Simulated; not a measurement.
# TiH: ions taken out, part 3 of 3

The task, for TiH: relax the crystal and see what removing or replacing H costs.

DFT r2SCAN, scalar-relativistic, plane waves, PAW. Earlier steps stand in the parts before.

## 8. Relaxing cell and atoms

input.yaml

```yaml
crystal:
  lattice:
    - [2.9146041836, 0.0, 0.0]
    - [0.0, 2.9146041836, 0.0]
    - [0.0, 0.0, 4.1002738423]
  atoms:
    - { symbol: Ti, position: [0.5, 0.0, 0.5] }
    - { symbol: Ti, position: [0.0, 0.5, 0.0] }
basis:
  ecutwfc: 500
kpoints:
  mp_grid: { grid: [12, 12, 8] }
hamiltonian:
  xc: r2scan
scf:
  occupations: { method: gaussian, width: 0.1 }
output:
  forces: true
  stress: true
  eigenvalues: true
  write_density: true
  write_potential: true
  elf: true
  volumetric_format: npy
relax:
  adjacent_minimum: "off"
  f_tol: 0.025
  max_steps: 70
  cell: { stress_tol: 0.12 }
```

The run is started by

```sh
$ dft run input.yaml --threads 2 --pin off --max-ram 5120MiB --backend cpu --events-out ev --progress --plain --runs-dir out
```

Standard output (excerpt; [...] marks lines left out):

```text
Warning: RAYON_NUM_THREADS=2 ignored (pool sized by the plan → 2); use --threads N
[...]
Pseudopotentials: kind: paw
Pseudopotential: Ti, paw, valence charge 12, recommended cutoff 500 eV (meta_gga), Ti.paw
Functional definition: r2SCAN
[...]
Crystal: 2 atoms, lattice volume = 34.831 Å³
Basis set: ecut = 500 eV, 903 PW (Γ), exchange–correlation on 96×96×120 points (64 copies of the dense FFT grid, shifted against one another)
[...]
relax step   4: F+E_penalty+E_count = -5008.60261438 eV  Δ(F+E_penalty+E_count) = -4.130e-5 eV  max|allowed force component| = 1.662e-29 eV/Å  Δτ_max = 0.0000 Å  P = -0.019 GPa  Ω = 34.731 Å³  energy of the carried Pulay correction = +5.744e-5 eV  (5 SCF iters, dr2 threshold 7.26e-8 eV, accepted)
[...]
SCF iter  10: F=-5008.602842 eV  HF=-5008.602842 eV  |F-HF|=0.00e0  |Δ(HF+E_count)|=   5.11e-9  Δρ=4.67e-7  dr2=6.58e-11  dr2_τ=8.98e-13  ethr=1.00e-12  ⟨swp⟩=4.0  Hψ=10672  notcnv=0
```

## 9. The log goes on: 2 of 2 H taken out, relaxed

Output, continued (excerpt; [...] marks lines left out):

```text
the search or the solves at the SCF's close seem to have found levels that the self-consistency loop had missed (the run counts 1). By its estimate they hold under 1e-12 electrons; where the run keeps them, the occupations were computed again with them
[...]
--- Relaxed structure (7 steps of the walk, 7 accepted, 1 SCFs on fresh bases) ---
  F+E_penalty+E_count = -5008.60290925 eV   max|allowed force component| = 3.994e-30 eV/Å   (the final SCF, on the basis selected at the relaxed cell)
  cell:  # Å, volume = 34.7193 Å³
    - [2.885317979487692, -3.222780036944343e-34, 0.0]
    - [2.1485200246295617e-35, 2.885317979487692, 0.0]
    - [0.0, 0.0, 4.170451155006511]
  atoms:
    - { symbol: Ti, position: [0.5, 0.0, 0.49999999999999994] }
    - { symbol: Ti, position: [0.0, 0.5, 0.0] }
```

Wall time 45 s (2 threads of Arm Neoverse V1, shared host); peak memory 0.47 GiB.

The steps of the relaxation:

| step | energy from step 1 (eV/cell) | largest force component (eV/Å) | pressure (GPa) | volume (Å³) |
| --- | --- | --- | --- | --- |
| 1 | 0.0000 | 0.0000 | -0.34 | 34.83 |
| 2 | -0.0002 | 0.0000 | 0.40 | 34.60 |
| 3 | -0.0003 | 0.0000 | 0.05 | 34.71 |
| 4 | -0.0003 | 0.0000 | -0.02 | 34.73 |
| 5 | -0.0005 | 0.0000 | -0.21 | 34.78 |
| 6 | -0.0006 | 0.0000 | -0.17 | 34.76 |
| 7 | -0.0007 | 0.0000 | -0.02 | 34.72 |
| 8 | -0.0006 | 0.0000 | -0.02 | 34.72 |

Step 1 is the start. Step 8 repeats the geometry before on a plane-wave basis chosen anew for that cell, so the energy can jump there without any move; the table keeps such jumps.

| input's cell | before | after | change |
| --- | --- | --- | --- |
| a (Å) | 2.915 | 2.885 | -1.0 % |
| b (Å) | 2.915 | 2.885 | -1.0 % |
| c (Å) | 4.100 | 4.170 | +1.7 % |
| volume (Å³/atom) | 17.42 | 17.36 | -0.3 % |

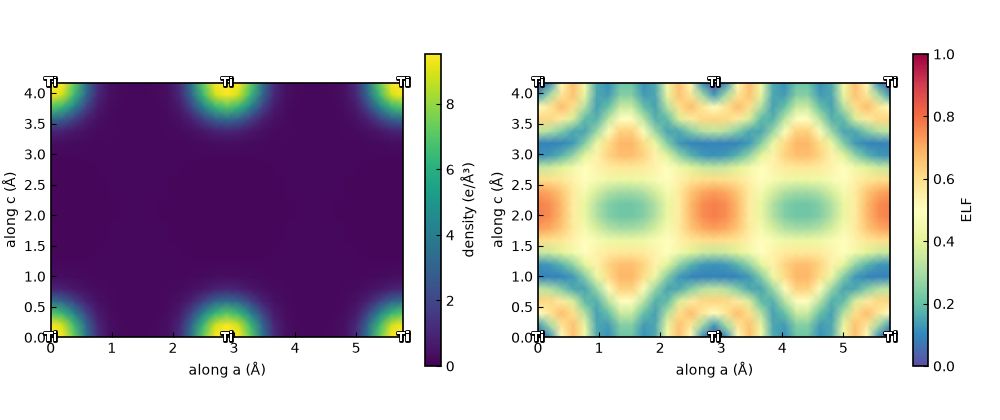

Density (left) and ELF (right) in a lattice plane of the grid's cell (edges 2.89 and 4.17 Å, at 0.500 of the third edge), which holds Ti. Only atoms in the plane are labelled. Both are smooth fields of the valence electrons: close to the nuclei they are not physical.

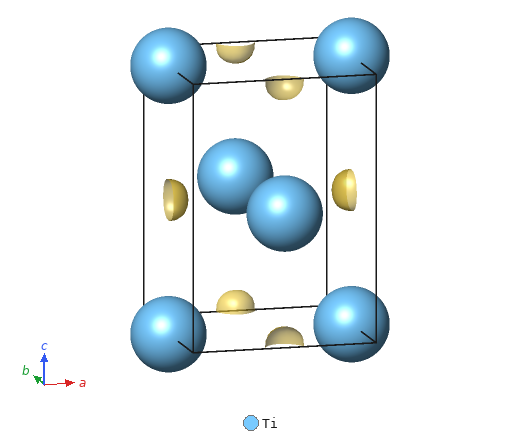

Surface of ELF = 0.72, drawn in one cell.

Outside the cores ELF peaks at 0.78 between the atoms, 2.0 Å from Ti.

## 10. A further run, with the input changed

input.yaml

```yaml
crystal:
  lattice:
    - [2.8853179795, 0.0, 0.0]
    - [0.0, 2.8853179795, 0.0]
    - [0.0, 0.0, 4.170451155]
  atoms:
    - { symbol: Ti, position: [0.5, 0.0, 0.5] }
    - { symbol: Ti, position: [0.0, 0.5, 0.0] }
basis:
  ecutwfc: 500
kpoints:
  mp_grid: { grid: [12, 12, 8] }
hamiltonian:
  xc: r2scan
scf:
  occupations: { method: gaussian, width: 0.1 }
  mixing: { algorithm: anderson, beta: 0.001, ndim: 1 }
  max_iter: 75
output:
  forces: true
  eigenvalues: true
  stress: true
```

The run is started by

```sh
$ dft run input.yaml --threads 2 --pin off --max-ram 5120MiB --backend cpu --events-out ev --progress --plain --runs-dir out
```

Standard output (excerpt; [...] marks lines left out):

```text
Warning: RAYON_NUM_THREADS=2 ignored (pool sized by the plan → 2); use --threads N
[...]
[... 3 set-up lines as earlier in the session ...]
[...]
Crystal: 2 atoms, lattice volume = 34.719 Å³
Basis set: ecut = 500 eV, 895 PW (Γ), exchange–correlation on 96×96×128 points (64 copies of the dense FFT grid, shifted against one another)
[...]
  atom   2  Ti     0.00000000    -0.00000000     0.00000000
[...]
--- Stress (GPa, compression-positive) ---
       -0.019812       0.000000       0.000000
        0.000000      -0.019812       0.000000
        0.000000       0.000000      -0.027227
  P = ⅓ Tr σ = -0.0223 GPa (-0.223 kbar)
--- Band table (eV; the first three rows and the last of 140) ---
  k-point 0: bands = ["-45.8130", "-45.6500", "-21.2527", "-20.8313", "-20.8313", "-20.6060", "-20.6044", "-20.6044", "6.7561", "10.6002", "11.5233", "14.1376", "14.3100", "14.3100", "15.7911", "15.9515"]
[...]
```

It took 36 s on 2 threads of Arm Neoverse V1, shared host; peak memory 0.57 GiB.

## 11. Can this result be trusted?

The program finished normally. Convergence says nothing about whether the input makes sense.

The suspect setting: scf.mixing.algorithm is anderson; scf.mixing.beta is 0.001; scf.mixing.ndim is 1. What could go wrong: mixing too weak. The residual crept for many cycles and then fell at once, which so weak a step can't do by itself: the program changed its mixing. Several mixing settings were changed at once, so this run can't tell how much each is to blame.

The way back: delete scf.mixing.algorithm, scf.mixing.beta and scf.mixing.ndim (the default then holds).

| run | ending | energy change | pressure (GPa) | gap (eV) | force (eV/Å) | cycles | time |
| --- | --- | --- | --- | --- | --- | --- | --- |
| step 8 | converged | 0 | 0.0 | 0.00 | 0.00 | - | 45 s |
| altered | converged | 0.0 meV/atom | 0.0 | 0.00 | 0.00 | 38 | 36 s |

With the changed mixing the energy agrees within 0.5 meV/atom.

## 12. Energies and cells of the cases

Reference energies from separate runs at this level: half an H2 molecule -15.946 eV an atom. All energies are at zero smearing, without zero-point or thermal terms.

| case | formula | energy (eV/cell) | energy to take one out or exchange it (eV) | ΔV (%) | Δ of the computed cell's vectors (%) | space group | gap (eV) |
| --- | --- | --- | --- | --- | --- | --- | --- |
| all H taken out | Ti | -5008.5943 | 0.93 | -12.3 | -2.1 -2.1 -8.5 | I4/mmm | 0 |

## 13. What came out

The summary covers parts 1 to 3.

| quantity | value |
| --- | --- |
| relaxed cell | a = 2.946 Å, b = 2.946 Å, c = 4.559 Å, α = 90.00°, β = 90.00°, γ = 90.00° |
| space group (0.01 Å) | P4_2/mmc (No. 131) |
| volume | 9.89 Å³/atom |
| formation energy (elements from runs with the same settings, not shown) | -0.43 eV/atom |
| all H taken out | 0.93 eV, volume -12.3 %, gap 0 eV |
| step 10, run with mixing.algorithm anderson, mixing.beta 0.001, mixing.ndim 1 (against step 8) | converged, 38 SCF cycles |

In words: Relaxation left the volume within 0.5 % of the start. Emptying the host costs 0.93 eV per H, and changes the volume by -12.3 %.
